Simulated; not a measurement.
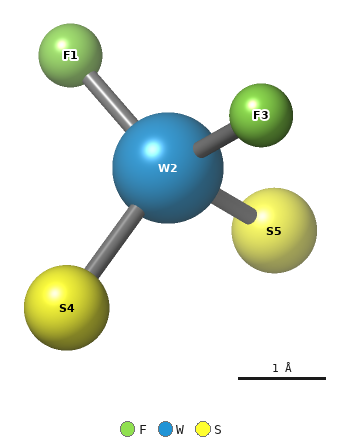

The input geometry (ball-and-stick view, seen at a tilt; atoms are numbered from 1 in the order of the input). Sticks mark near contacts.

## Single-point calculation, with input and output: WS2F2

The run: single-point calculation of WS2F2, SMILES [F][W]([F])(=[S])=[S]. Method and program: RKS B3LYP-D4/def2-TZVPP.

The geometry comes from this level: PBE0-D4/def2-TZVP. Figures and captions count atoms from 1; the log counts them from 0 in places.

What the program printed
```
Functional definition: B3LYP
  name "B3LYP"
  cite "Stephens, Devlin, Chabalowski & Frisch, J. Phys. Chem. 98, 11623 (1994) doi:10.1021/j100096a001"
  cite "Becke, Phys. Rev. A 38, 3098 (1988) doi:10.1103/PhysRevA.38.3098"
  cite "Lee, Yang & Parr, Phys. Rev. B 37, 785 (1988) doi:10.1103/PhysRevB.37.785"
  cite "Vosko, Wilk & Nusair, Can. J. Phys. 58, 1200 (1980) doi:10.1139/p80-159"
  parameter a0 = 0.2
  parameter ax = 0.72
  parameter ac = 0.81
  exchange = (1 - a0 - ax)*slater_x + ax*b88_x + a0*exact_x
  correlation = (1 - ac)*vwn_rpa_c + ac*lyp_c
1284 factors; their error is unknown
mean field evaluation 1: about -28934.9409 eV, gradient 6.0e1 eV
mean field evaluation 2: about -28882.0508 eV, gradient 1.8e2 eV
mean field evaluation 4: about -28940.1103 eV, gradient 1.8e1 eV
mean field evaluation 8: about -28940.8656 eV, gradient 2.2e-1 eV
mean field evaluation 16: about -28940.9049 eV, gradient 1.7e-4 eV
mean field -28940.90485207 eV, -1063.5586364636 hartree, gradient 2.9e-5 eV, S^2 0.000000; 0 other end points of the search recorded, 0 dependent functions left out
the calculation of the forces begins
reference -28940.90508192 eV, -1063.5586449103 hartree; 32, 32 occupied and 170, 170 virtual orbitals, 1284 factors
Total energy: -28941.21169024 eV, -1063.5699125583 hartree
Atom 0 at    -0.573774    -0.380919     1.755249 Å, force    -0.136680    -0.067001     0.368358 eV/Å
Atom 1 at     0.053658    -0.066770     0.052383 Å, force     0.070359    -0.085430     0.098119 eV/Å
Atom 2 at     1.651575    -0.911510    -0.301441 Å, force     0.345980    -0.181957    -0.077629 eV/Å
Atom 3 at    -1.390116    -0.727415    -1.339409 Å, force    -0.351026    -0.173326    -0.335016 eV/Å
Atom 4 at     0.308657     2.012915    -0.208181 Å, force     0.071366     0.507714    -0.053832 eV/Å
Dipole moment:     0.049415    -0.058947     0.068677 e Å
```

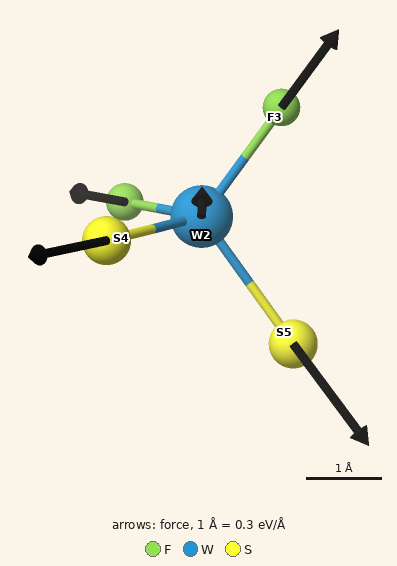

Forces on the atoms as black arrows (ball-and-stick view, seen at a tilt; atoms are numbered from 1 in the order of the input). The largest act on S4, S5 (0.52 eV/Å); F1, F3 (0.40 eV/Å). The geometry is not a stationary point of this energy.

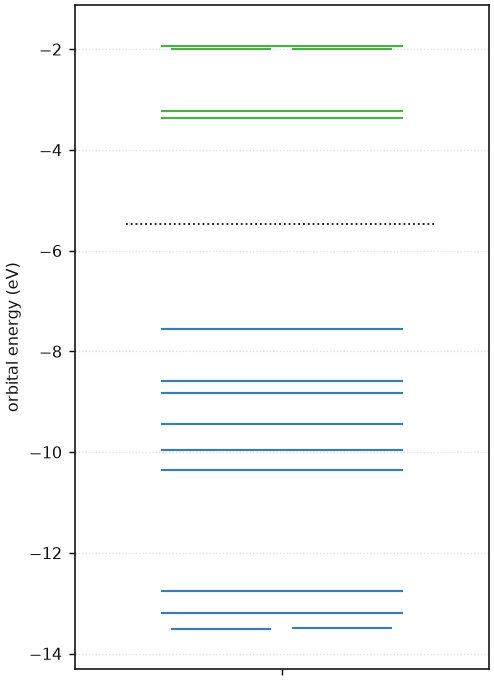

Orbital energies near the frontier; the dotted line parts filled from empty levels, and levels within 0.02 eV of each other stand side by side. Highest filled −7.56 eV, lowest empty −3.37 eV, 4.19 eV apart.

The run was set up as follows.

Input
```yaml
crystal:
  periodic: [false, false, false]
  atoms:
    - {symbol: F, position_ang: [-0.573774, -0.380919, 1.755249]}
    - {symbol: W, position_ang: [0.053658, -0.066770, 0.052383]}
    - {symbol: F, position_ang: [1.651575, -0.911510, -0.301441]}
    - {symbol: S, position_ang: [-1.390116, -0.727415, -1.339409]}
    - {symbol: S, position_ang: [0.308657, 2.012915, -0.208181]}
basis:
  gaussian: {orbitals: def2-TZVPP}
hamiltonian: {xc: {name: B3LYP}, dispersion: d4}
output: {forces: true, orbitals: {seedname: orbitals}}
```

Launched with:
```bash
dft run in.yaml --threads 4 --pin off --events-out ev --progress --plain --max-ram 10444MiB
```

Results in brief

| quantity | value |
| --- | --- |
| outcome | converged |
| total energy | −28941.2117 eV |
| mean-field energy | −28940.9051 eV |
| dispersion energy | −0.3066 eV |
| SCF solution under orbital rotations | stable |
| HOMO | −7.56 eV |
| LUMO | −3.37 eV |
| largest force (length of the vector) | 0.516 eV/Å |
| dipole moment | 0.50 D |
| hardware | 4 threads of Arm Neoverse V1, 23 GiB of memory available, shared host |
| wall time | 4 s (CPU time 15 s) |
| peak memory | 0.57 GiB |
